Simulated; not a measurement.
# ZnS (F-43m): Te_S, q = −1

Wanted: the geometry of Te_S at charge −1 in ZnS (F-43m), and the states that it brings. We take a cell of 54 host atoms with 1 S taken out and 1 Te put in.

Calculated with an electronic-structure code; plane-wave PAW DFT, r2SCAN; relaxation and single points of a defect supercell at fixed charge in a uniform background.

### 1. Set-up

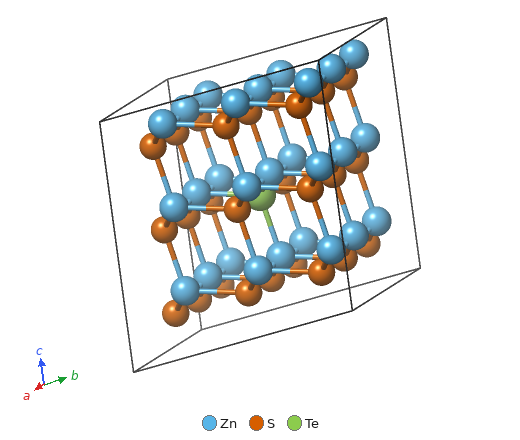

The starting structure, seen slightly off an axis (zinc blue, sulfur orange, tellurium green).

The cell holds 54 atoms: 27 Zn, 26 S and 1 Te. Its edges and angles: a = 11.435 Å, b = 11.435 Å, c = 11.435 Å, α = 60.0°, β = 60.0°, γ = 60.0°. It derives from ZnS (space group F-43m). Nearest the centre at fractional (0.250, 0.583, 0.583): Te10 at 0.00 Å, Zn35 at 2.33 Å, Zn17 at 2.33 Å, Zn29 at 2.33 Å, Zn33 at 2.33 Å, S16 at 3.81 Å, S12 at 3.81 Å, S52 at 3.81 Å. The cell carries charge −1.

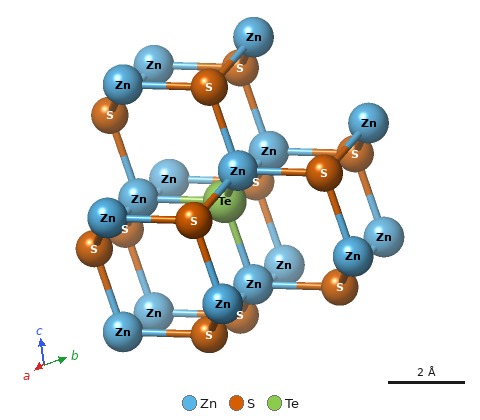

The atoms within 5 Å of the centre.

Screening for the image-charge correction: ε∞ = 6.09, ε0 = 9.21, computed on the host (DFPT, PBEsol, on the r2SCAN cell), and a cell off the functional's own equilibrium shifts the ionic part.

The cell's shortest repeat is 11.4 Å.

The total moment is held at 1 μB.

### 2. Relaxation, r2SCAN

Random displacements of about 0.05 Å break the site symmetry at the start, so that the relaxation can reach a distorted minimum if there is one. Forces are taken at one point at (¼, ¼, ¼). The cell holds 1 electron more than the neutral one, with a uniform background that keeps it neutral on the whole. The electron count is odd, so at least one spin is unpaired; this run locks the moment at 1 μB.

File qm1_M1.relax/input.yaml:

```yaml
crystal:
  lattice:
    - [0.0, 8.08548368, 8.08548368]
    - [8.08548368, 0.0, 8.08548368]
    - [8.08548368, 8.08548368, 0.0]
  atoms:
    - { symbol: Zn, position: [0.0, 0.0, 0.0] }
    - { symbol: S, position: [0.25, 0.25, 0.25] }
    - { symbol: Zn, position: [0.0, 0.0, 0.33333333] }
    - { symbol: S, position: [0.25, 0.25, 0.58333333] }
    - { symbol: Zn, position: [0.0, 0.0, 0.66666667] }
    - { symbol: S, position: [0.25, 0.25, 0.91666667] }
    - { symbol: Zn, position: [0.0, 0.33333333, 0.0] }
    - { symbol: S, position: [0.25, 0.58333333, 0.25] }
    - { symbol: Zn, position: [0.0, 0.33333333, 0.33333333] }
    - { symbol: Te, position: [0.25, 0.58333333, 0.58333333] }
    - { symbol: Zn, position: [0.0, 0.33333333, 0.66666667] }
    - { symbol: S, position: [0.25, 0.58333333, 0.91666667] }
    - { symbol: Zn, position: [0.0, 0.66666667, 0.0] }
    - { symbol: S, position: [0.25, 0.91666667, 0.25] }
    - { symbol: Zn, position: [0.0, 0.66666667, 0.33333333] }
    - { symbol: S, position: [0.25, 0.91666667, 0.58333333] }
    - { symbol: Zn, position: [0.0, 0.66666667, 0.66666667] }
    - { symbol: S, position: [0.25, 0.91666667, 0.91666667] }
    - { symbol: Zn, position: [0.33333333, 0.0, 0.0] }
    - { symbol: S, position: [0.58333333, 0.25, 0.25] }
    - { symbol: Zn, position: [0.33333333, 0.0, 0.33333333] }
    - { symbol: S, position: [0.58333333, 0.25, 0.58333333] }
    - { symbol: Zn, position: [0.33333333, 0.0, 0.66666667] }
    - { symbol: S, position: [0.58333333, 0.25, 0.91666667] }
    - { symbol: Zn, position: [0.33333333, 0.33333333, 0.0] }
    - { symbol: S, position: [0.58333333, 0.58333333, 0.25] }
    - { symbol: Zn, position: [0.33333333, 0.33333333, 0.33333333] }
    - { symbol: S, position: [0.58333333, 0.58333333, 0.58333333] }
    - { symbol: Zn, position: [0.33333333, 0.33333333, 0.66666667] }
    - { symbol: S, position: [0.58333333, 0.58333333, 0.91666667] }
    - { symbol: Zn, position: [0.33333333, 0.66666667, 0.0] }
    - { symbol: S, position: [0.58333333, 0.91666667, 0.25] }
    - { symbol: Zn, position: [0.33333333, 0.66666667, 0.33333333] }
    - { symbol: S, position: [0.58333333, 0.91666667, 0.58333333] }
    - { symbol: Zn, position: [0.33333333, 0.66666667, 0.66666667] }
    - { symbol: S, position: [0.58333333, 0.91666667, 0.91666667] }
    - { symbol: Zn, position: [0.66666667, 0.0, 0.0] }
    - { symbol: S, position: [0.91666667, 0.25, 0.25] }
    - { symbol: Zn, position: [0.66666667, 0.0, 0.33333333] }
    - { symbol: S, position: [0.91666667, 0.25, 0.58333333] }
    - { symbol: Zn, position: [0.66666667, 0.0, 0.66666667] }
    - { symbol: S, position: [0.91666667, 0.25, 0.91666667] }
    - { symbol: Zn, position: [0.66666667, 0.33333333, 0.0] }
    - { symbol: S, position: [0.91666667, 0.58333333, 0.25] }
    - { symbol: Zn, position: [0.66666667, 0.33333333, 0.33333333] }
    - { symbol: S, position: [0.91666667, 0.58333333, 0.58333333] }
    - { symbol: Zn, position: [0.66666667, 0.33333333, 0.66666667] }
    - { symbol: S, position: [0.91666667, 0.58333333, 0.91666667] }
    - { symbol: Zn, position: [0.66666667, 0.66666667, 0.0] }
    - { symbol: S, position: [0.91666667, 0.91666667, 0.25] }
    - { symbol: Zn, position: [0.66666667, 0.66666667, 0.33333333] }
    - { symbol: S, position: [0.91666667, 0.91666667, 0.58333333] }
    - { symbol: Zn, position: [0.66666667, 0.66666667, 0.66666667] }
    - { symbol: S, position: [0.91666667, 0.91666667, 0.91666667] }
  host:
    repeats: [3, 3, 3]
    atoms:
      - { symbol: Zn, position: [0.0, 0.0, 0.0] }
      - { symbol: S, position: [0.75, 0.75, 0.75] }
total_charge: -1
basis:
  ecutwfc: 500
  xc_grid: 2
hamiltonian:
  xc: r2scan
  pseudopotentials: { kind: paw, paw: { folder: soft_1 } }
kpoints:
  mp_grid: { grid: [1, 1, 1], shift: [0.25, 0.25, 0.25] }
magnetization:
  spin_polarized: true
  initial_magnetization: 1
  spin_locking: { lock_magnetization: hard }
scf:
  occupations: { method: fixed }
  max_iter: 60
output:
  forces: true
  charged_corrections:
    epsilon: 6.09
    static_epsilon: 9.21
    defect_position: [0.25, 0.583333, 0.583333]
relax:
  f_tol: 0.02
  max_steps: 80
  random_displacement: { amplitude: 0.05, seed: 2908 }
checkpoint:
  write: "../qm1_M1.relax.run"
  compress: false
  write_wavefunctions: true
  write_every: 100000
```

Launch:

```console
> dft run input.yaml --threads 8 --pin off --max-ram 15073MiB --backend cpu --events-out ev --progress --plain --runs-dir out
```

Numbers of over 12 decimals in the logs are rounded to 6 here.

The program printed:

```text
[... repeated set-up lines and file paths are left out, and long positions are rounded to six places ...]
Warning: This run holds its total moment fixed (magnetization.spin_locking.lock_magnetization: hard) and mixes its density by anderson or broyden (scf.mixing.algorithm, typed or taken by auto). [...]
Engine: dft, aarch64-unknown-linux-gnu
Pseudopotentials: kind: paw
Pseudopotential: Zn, paw, valence charge 12, recommended cutoff 500 eV (meta_gga), soft_1/Zn.paw
Pseudopotential: S, paw, valence charge 6, recommended cutoff 500 eV (meta_gga), soft_1/S.paw
Pseudopotential: Te, paw, valence charge 16, recommended cutoff 500 eV (meta_gga), soft_1/Te.paw
Functional definition: r2SCAN
  parameter k0 = 0.174
  parameter k1 = 0.065
  parameter a1 = 4.9479
  exchange = r2scan_x(k0 = k0, k1 = k1, a1 = a1)
  correlation = r2scan_c
Crystal: 54 atoms, lattice volume = 1057.178 Å³
Basis set: ecut = 500 eV, 26813 PW (Γ), exchange–correlation on 180×180×180 points (8 copies of the dense FFT grid, shifted against one another)
Bands: 303, of which v1, the nominal top of the filled ones, is band 249 counted from 1 (248 counted from 0)
Symmetry: 1 space group operations
k-points: 1
Non-local potential: Zn, projectors of the file, l = 0: 2, l = 1: 2, l = 2: 3, l = 3: 1
Non-local potential: S, projectors of the file, l = 0: 2, l = 1: 2, l = 2: 1
Non-local potential: Te, projectors of the file, l = 0: 2, l = 1: 2, l = 2: 2, l = 3: 1
PAW form: soft (Blöchl's): semilocal exchange-correlation on the pseudo side does not see the compensation charge
PAW frozen core: Zn, regenerated for the run's functional (the file was generated under x = pbe(κ = 0.804, μ = 0.219515), c = pbe(β = 0.066725))
PAW frozen core: S, regenerated for the run's functional (the file was generated under x = pbe(κ = 0.804, μ = 0.219515), c = pbe(β = 0.066725))
PAW frozen core: Te, regenerated for the run's functional (the file was generated under x = pbe(κ = 0.804, μ = 0.219515), c = pbe(β = 0.066725))
PAW one-centre angular grid: Zn, 590 points (default); XC on 160 Gauss nodes
PAW one-centre angular grid: S, 302 points (default); XC on 160 Gauss nodes
PAW one-centre angular grid: Te, 590 points (default); XC on 160 Gauss nodes
Initial density: superposition of atomic densities (chi_scale 0.1, normalization cell, long waves kept (reshape's long-wave potential 0.13 eV rms))
Starting moments: Σ|m| = 1 μB on 54 of 54 sites
Initial wavefunctions: pseudopotential atomic-orbital guess
Functional: x = r2scan, c = r2scan; τ floored in thin density (d = 2e-4 eV/Å³)
iter 1 solved again at ethr=2.51e-3 eV; its pass at ethr=3.10e-3 eV (dr2=1.25e1 eV) is discarded
SCF iter   1: F=—  HF=-120377.592339 eV  |F-HF|=—  |Δ(HF+E_count)|=         —  Δρ=2.36e-2 (↑2.15e-2 ↓2.36e-2)  dr2=1.26e1  dr2_τ=1.13e-1  dr2_m=1.63e-2  M=1.000 μB ∫|m|=1.001 μB  β_m=1.20  ethr=2.51e-3  ⟨swp⟩=1.0  Hψ=2900  notcnv=0  defer=94
preconditioner: auto → Resta (q_TF=auto, 2.406 Å⁻¹)  ε∞=5.5  [insulator: Δε(μ)=0.632 eV  Ē_g=11.872 eV  n_scr=258 (ndim 8)  ℏωp=25.2 eV  f_vac=0.000  ε∞_Penn≈5.5]
spin=Collinear: Resta preconditioning applied to the charge; magnetization (m = ρ↑ − ρ↓) channel mixes plain (no charge-response kernel on spin).
SCF iter   2: F=—  HF=-120377.395545 eV  |F-HF|=—  |Δ(HF+E_count)|=   1.97e-1  Δρ=1.41e-2 (↑1.41e-2 ↓1.40e-2)  dr2=5.65e0  dr2_τ=1.00e-2  dr2_m=1.95e-4  M=1.000 μB ∫|m|=1.030 μB  β_m=1.20  ethr=2.51e-3  ⟨swp⟩=3.0  Hψ=907  notcnv=0  defer=101  κ⁻¹=1.0e0(r=1)
SCF iter   3: F=—  HF=-120377.477503 eV  |F-HF|=—  |Δ(HF+E_count)|=   8.20e-2  Δρ=5.19e-3 (↑5.15e-3 ↓5.19e-3)  dr2=9.94e-1  dr2_τ=2.66e-3  dr2_m=1.08e-3  M=1.000 μB ∫|m|=1.064 μB  β_m=1.20  ethr=1.14e-3  ⟨swp⟩=3.5  Hψ=1088  notcnv=0  defer=103  κ⁻¹=4.8e-2(r=2)
SCF iter   4: F=—  HF=-120377.484790 eV  |F-HF|=—  |Δ(HF+E_count)|=   7.29e-3  Δρ=1.90e-3 (↑1.64e-3 ↓1.90e-3)  dr2=1.00e-1  dr2_τ=5.86e-4  dr2_m=9.88e-4  M=1.000 μB ∫|m|=1.080 μB  β_m=1.20  ethr=2.00e-4  ⟨swp⟩=4.0  Hψ=968  notcnv=0  defer=103  κ⁻¹=1.0e-2(r=3)
SCF iter   5: F=—  HF=-120377.507876 eV  |F-HF|=—  |Δ(HF+E_count)|=   2.31e-2  Δρ=1.22e-3 (↑1.22e-3 ↓1.13e-3)  dr2=4.22e-2  dr2_τ=1.84e-4  dr2_m=9.53e-5  M=1.000 μB ∫|m|=1.078 μB  β_m=1.20  ethr=2.02e-5  ⟨swp⟩=3.0  Hψ=817  notcnv=0  defer=105  κ⁻¹=2.1e-3(r=4)
SCF iter   6: F=—  HF=-120377.516132 eV  |F-HF|=—  |Δ(HF+E_count)|=   8.26e-3  Δρ=3.45e-4 (↑2.88e-4 ↓3.45e-4)  dr2=3.42e-3  dr2_τ=3.28e-5  dr2_m=5.53e-5  M=1.000 μB ∫|m|=1.079 μB  β_m=1.20  ethr=8.49e-6  ⟨swp⟩=3.0  Hψ=958  notcnv=0  defer=105  κ⁻¹=3.2e-4(r=5)
SCF iter   7: F=—  HF=-120377.516961 eV  |F-HF|=—  |Δ(HF+E_count)|=   8.29e-4  Δρ=2.55e-4 (↑2.55e-4 ↓2.47e-4)  dr2=1.96e-3  dr2_τ=1.36e-5  dr2_m=9.18e-7  M=1.000 μB ∫|m|=1.078 μB  β_m=1.20  ethr=6.87e-7  ⟨swp⟩=1.0  Hψ=606  notcnv=0  defer=105  κ⁻¹=3.8e-5(r=6)
SCF iter   8: F=—  HF=-120377.517776 eV  |F-HF|=—  |Δ(HF+E_count)|=   8.16e-4  Δρ=7.57e-5 (↑7.57e-5 ↓6.91e-5)  dr2=1.68e-4  dr2_τ=1.78e-6  dr2_m=6.35e-7  M=1.000 μB ∫|m|=1.077 μB  β_m=1.20  ethr=3.93e-7  ⟨swp⟩=2.0  Hψ=1011  notcnv=0  defer=105  κ⁻¹=3.0e-6(r=7)
SCF iter   9: F=—  HF=-120377.517792 eV  |F-HF|=—  |Δ(HF+E_count)|=   1.62e-5  Δρ=7.18e-5 (↑7.07e-5 ↓7.18e-5)  dr2=1.13e-4  dr2_τ=7.09e-7  dr2_m=9.99e-8  M=1.000 μB ∫|m|=1.077 μB  β_m=1.20  ethr=3.38e-8  ⟨swp⟩=2.0  Hψ=978  notcnv=0  defer=105  κ⁻¹=9.9e-7(r=8)
SCF iter  10: F=—  HF=-120377.517766 eV  |F-HF|=—  |Δ(HF+E_count)|=   2.68e-5  Δρ=2.31e-5 (↑2.31e-5 ↓2.09e-5)  dr2=1.39e-5  dr2_τ=9.65e-8  dr2_m=1.10e-7  M=1.000 μB ∫|m|=1.077 μB  β_m=1.20  ethr=2.27e-8  ⟨swp⟩=2.0  Hψ=793  notcnv=0  defer=105  κ⁻¹=6.1e-7(r=8)
SCF iter  11: F=-120377.517750 eV  HF=-120377.517748 eV  |F-HF|=2.31e-6  |Δ(HF+E_count)|=   1.74e-5  Δρ=9.21e-6 (↑9.14e-6 ↓9.21e-6)  dr2=1.65e-6  dr2_τ=1.15e-8  dr2_m=1.23e-8  M=1.000 μB ∫|m|=1.077 μB  ethr=2.01e-9  ⟨swp⟩=4.0  Hψ=2031  notcnv=0
SCF 1 converged in 11 iterations: F = -120377.517750 eV  dr2 = 1.65e-6
  greatest PAW one-centre occupation: 0.997 electrons in one spin orbital (limit 2), on the Te atom at site 9 (counted from 0), in its partial waves of l = 2
relax step   1: F+E_penalty+E_count = -120377.51775050 eV  Δ(F+E_penalty+E_count) = +0.000e0 eV  max|allowed force component| = 2.207e0 eV/Å  Δτ_max = 0.0000 Å  (11 SCF iters, dr2 threshold 1.00e-5 eV, accepted)
[... the SCF cycles and remarks between the steps are left out from here to the last step ...]
relax step   2: F+E_penalty+E_count = -120378.92270974 eV  Δ(F+E_penalty+E_count) = -1.405e0 eV  max|allowed force component| = 5.137e-1 eV/Å  Δτ_max = 0.1938 Å  (9 SCF iters, dr2 threshold 1.00e-4 eV, accepted)
[...]
SCF iter   3: F=—  HF=-120379.131951 eV  |F-HF|=—  |Δ(HF+E_count)|=   2.88e-5  Δρ=1.77e-4 (↑1.73e-4 ↓1.77e-4)  dr2=6.36e-4  dr2_τ=2.23e-6  dr2_m=1.24e-7  M=1.000 μB ∫|m|=1.077 μB  β_m=1.20  ethr=2.79e-7  ⟨swp⟩=1.5  Hψ=509  notcnv=0  defer=105  κ⁻¹=2.6e-2(r=2)
SCF iter   4: F=—  HF=-120379.132049 eV  |F-HF|=—  |Δ(HF+E_count)|=   9.80e-5  Δρ=2.82e-5 (↑2.62e-5 ↓2.82e-5)  dr2=3.80e-5  dr2_τ=9.81e-8  dr2_m=1.77e-7  M=1.000 μB ∫|m|=1.077 μB  β_m=1.20  ethr=1.28e-7  ⟨swp⟩=2.5  Hψ=942  notcnv=0  defer=100  κ⁻¹=7.6e-4(r=3)
SCF iter   5: F=—  HF=-120379.132688 eV  |F-HF|=—  |Δ(HF+E_count)|=   6.40e-4  Δρ=1.98e-5 (↑1.98e-5 ↓1.91e-5)  dr2=2.07e-5  dr2_τ=4.01e-8  dr2_m=2.97e-8  M=1.000 μB ∫|m|=1.077 μB  β_m=1.20  ethr=7.64e-9  ⟨swp⟩=2.5  Hψ=970  notcnv=0  defer=98  κ⁻¹=4.8e-4(r=4)
SCF iter   6: F=—  HF=-120379.132694 eV  |F-HF|=—  |Δ(HF+E_count)|=   5.14e-6  Δρ=4.77e-6 (↑4.72e-6 ↓4.77e-6)  dr2=9.92e-7  dr2_τ=8.00e-9  dr2_m=3.58e-8  M=1.000 μB ∫|m|=1.077 μB  β_m=1.20  ethr=4.17e-9  ⟨swp⟩=3.0  Hψ=968  notcnv=0  defer=98  κ⁻¹=6.6e-5(r=5)
SCF iter   7: F=—  HF=-120379.132694 eV  |F-HF|=—  |Δ(HF+E_count)|=   2.97e-7  Δρ=3.29e-6 (↑3.29e-6 ↓3.26e-6)  dr2=4.77e-7  dr2_τ=1.57e-9  dr2_m=8.63e-10  M=1.000 μB ∫|m|=1.077 μB  β_m=1.20  ethr=2.00e-10  ⟨swp⟩=2.5  Hψ=1005  notcnv=0  defer=98  κ⁻¹=1.8e-5(r=6)
SCF iter   8: F=-120379.132694 eV  HF=-120379.132694 eV  |F-HF|=7.63e-8  |Δ(HF+E_count)|=   4.58e-7  Δρ=1.35e-6 (↑1.35e-6 ↓1.31e-6)  dr2=6.49e-8  dr2_τ=3.86e-10  dr2_m=4.10e-10  M=1.000 μB ∫|m|=1.077 μB  ethr=2.01e-11  ⟨swp⟩=3.0  Hψ=2120  notcnv=0
SCF 5 converged in 8 iterations: F = -120379.132694 eV  dr2 = 6.49e-8
relax step   5: F+E_penalty+E_count = -120379.13269435 eV  Δ(F+E_penalty+E_count) = -3.910e-3 eV  max|allowed force component| = 1.814e-2 eV/Å  Δτ_max = 0.0075 Å  (8 SCF iters, accepted)
NSCF: frozen V_eff on 1 k-points
the band table was solved once a step of the walk had ended and its energy, with any forces and stress, was formed, with the checks that follow a solve (2681 applications of the Hamiltonian). They found nothing against the state; [...]
iter 1 solved again at ethr=1.30e-11 eV; its pass at ethr=3.10e-3 eV (dr2=6.46e-8 eV) is discarded
SCF iter   1: F=—  HF=-120379.132694 eV  |F-HF|=—  |Δ(HF+E_count)|=         —  Δρ=1.35e-6 (↑1.35e-6 ↓1.31e-6)  dr2=6.45e-8  dr2_τ=3.87e-10  dr2_m=4.10e-10  M=1.000 μB ∫|m|=1.077 μB  β_m=1.20  ethr=1.30e-11  ⟨swp⟩=1.0  Hψ=1686  notcnv=0
SCF iter   2: F=-120379.132694 eV  HF=-120379.132694 eV  |F-HF|=4.57e-8  |Δ(HF+E_count)|=   3.80e-8  Δρ=1.05e-6 (↑1.03e-6 ↓1.05e-6)  dr2=4.17e-8  dr2_τ=1.57e-10  dr2_m=1.24e-11  M=1.000 μB ∫|m|=1.077 μB  ethr=1.30e-11  ⟨swp⟩=3.0  Hψ=1385  notcnv=0
SCF 6 converged in 2 iterations: F = -120379.132694 eV  dr2 = 4.17e-8
NSCF: frozen V_eff on 1 k-points
the band table was solved once a step of the walk had ended and its energy, with any forces and stress, was formed, with the checks that follow a solve (1859 applications of the Hamiltonian). They found nothing against the state; [...]
SCF converged after 2 iterations
Stability not checked: this state was not tested for a lower state beside it, because the mixer in use, unlike msr1, does not test its closes by its own steps (another_mixer; see scf.mixing.algorithm and scf.lower_state_search)
Magnetization: 1.0000 μB (249.0000 up, 248.0000 down)
Absolute magnetization: 1.0917 μB (∫|ρ↑−ρ↓|, with the PAW one-centre terms)
Spin contamination: 0.0003 ħ² per cell (⟨S²⟩ above its minimum at these occupations)
Per-site moments (μB) at R_I (Å): [(0.0085807, 0.959668), (0.013840, 0.958675), (0.00754034, 0.958000), [... 51 left out ...]
Free energy (F): -120379.132694 eV
Harris-Foulkes:  -120379.132694 eV  (|F-HF|=4.57e-8)
Internal energy: -120379.132694 eV  (E = F + TS)
E sigma→0 (E₀):  -120379.132694 eV
Fermi energy:    8.930014 (↑ 8.930014, ↓ 5.976215) eV
--- Per-component energies (eV) ---
  E_band       = -229.051132
  E_kinetic    = 6902.540291
  E_local      = -62766.022096  (includes V_loc(G=0)·N_el)
  E_nonlocal   = 23279.981393
  E_hartree    = 24231.236121
  E_xc         = -4201.216763
  E_vxc        = -3834.259328  (∫ρ·V_xc dr)
  E_paw        = -72484.892571  (= ΣΔE_a)
  E_vpaw       = -12461.262646  (= ΣTr[D̂ρ^β])
  E_aug_tail   = 0.001898  (compensation charges beyond the density's cutoff)
  E_vtau       = 187.500257  (kinetic-family band-sum trace: ∫τ·v_τ [+ j·A + Jᵃ·Aᵃ] dr)
  E_ewald      = -35333.261250
  E_core_change = -7.499716  (= ΣΔE_core)
  E_smearing   = -0.000000  (= −TS)
  E_closure    = -0.000000  (closes the sum)
  E_deformation_potential = -12.128948  (in the stress; not in F)
  Σ components = -120379.132694   (vs F -120379.132694, Δ=0.00e0)
--- Forces (eV/Å), atoms counted from 1 ---
  atom   1  Zn    -0.00060475     0.00385198     0.00105827
  atom   2  S      0.00320389    -0.00005041     0.00285784
  [... 7 atoms left out ...]
  atom  10  Te    -0.00079382     0.00056025    -0.00204232
  [... 1 atom left out ...]
  atom  12  S      0.00259003     0.00190707     0.00604281
  [... 3 atoms left out ...]
  atom  16  S      0.00154839    -0.00019877     0.00789697
  atom  17  Zn    -0.01133371     0.00477300     0.01168477
  [... 10 atoms left out ...]
  atom  28  S      0.00635071     0.00679243     0.00242665
  atom  29  Zn     0.00785652    -0.01486884     0.01006016
  [... 3 atoms left out ...]
  atom  33  Zn     0.01239872     0.01396944    -0.01667780
  [... 1 atom left out ...]
  atom  35  Zn    -0.00538267    -0.01812472    -0.01623446
  [... 12 atoms left out ...]
  atom  48  S      0.00596606     0.00019787    -0.00394558
  [... 3 atoms left out ...]
  atom  52  S      0.00522486    -0.00267389     0.00303469
  [... 2 atoms left out ...]
  max |Σ_I F_I| component: 6.79e-4 eV/Å
--- Charged-cell corrections in eV (Makov–Payne, q = -1.000 e, ε = 9.210) ---
  F (periodic)     = -120379.132694  (uncorrected; the corrections below are reported, never added to it)
  E_corr1          = +0.221642  (monopole, q²α_M/2εL)
  F Makov-Payne    = -120378.911052  (F + E_corr1; no measured alignment; for a localised charge, not one spread in a band: unchecked)
  no potential alignment in this run, which stands beside a crystal: run the host's input off dft write-host-input, and read the two finished runs by dft place-levels (neither reads a slab, a wire or a sheet, whose cell leaves a vacuum)
--- Band table (eV) ---
  k-point 0 ↑: bands = ["-30.0142", "-30.0026", "-30.0023", "-29.9837", [... 295 left out ...] "13.0496", "13.0506", "13.0672", "13.1549"]
  k-point 0 ↓: bands = ["-30.0121", "-30.0008", "-30.0005", "-29.9822", [... 295 left out ...] "13.0823", "13.0832", "13.1024", "13.1847"]
--- Relaxed structure (5 steps of the walk, 4 accepted, 0 SCFs on fresh bases) ---
  F+E_penalty+E_count = -120379.13269435 eV   max|allowed force component| = 1.814e-2 eV/Å
  atoms:
    - { symbol: Zn, position: [0.000819, -0.000434, -0.000409] }
    - { symbol: S, position: [0.250502, 0.249756, 0.249977] }
    [... 7 atoms left out ...]
    - { symbol: Te, position: [0.250968, 0.582995, 0.582910] }
    [... 1 atom left out ...]
    - { symbol: S, position: [0.250195, 0.582744, 0.920671] }
    [... 3 atoms left out ...]
    - { symbol: S, position: [0.250113, 0.920410, 0.583005] }
    - { symbol: Zn, position: [-0.021999, 0.673244, 0.673974] }
    [... 10 atoms left out ...]
    - { symbol: S, position: [0.588458, 0.582256, 0.582753] }
    - { symbol: Zn, position: [0.341625, 0.310004, 0.673833] }
    [... 3 atoms left out ...]
    - { symbol: Zn, position: [0.341518, 0.673648, 0.309813] }
    [... 1 atom left out ...]
    - { symbol: Zn, position: [0.341824, 0.673574, 0.673872] }
    [... 12 atoms left out ...]
    - { symbol: S, position: [0.914323, 0.582491, 0.920975] }
    [... 3 atoms left out ...]
    - { symbol: S, position: [0.914297, 0.920394, 0.582981] }
    [... 2 atoms left out ...]
```

Wall time 3.4 min (8 threads of Arm Neoverse V1, shared host); peak memory 5.1 GiB; 26 min of CPU time.

[end of part 1 of 2]

[Logs are printed without paths, hosts, clocks, repeated set-up lines and the standing remarks that a program may print on its own settings, such as how far it seeks lower states.]

[Hosts, paths, dates, database ids (printed as entryN), source tags and the programs' standing remarks are cut or masked in the printed files.]

[A defect's name tells the site on which it was built; relaxed atoms can leave that site.]

[For some hosts the program warned that the k-mesh of the response run may be too coarse for force constants and the static dielectric constant; such warnings are not shown here.]
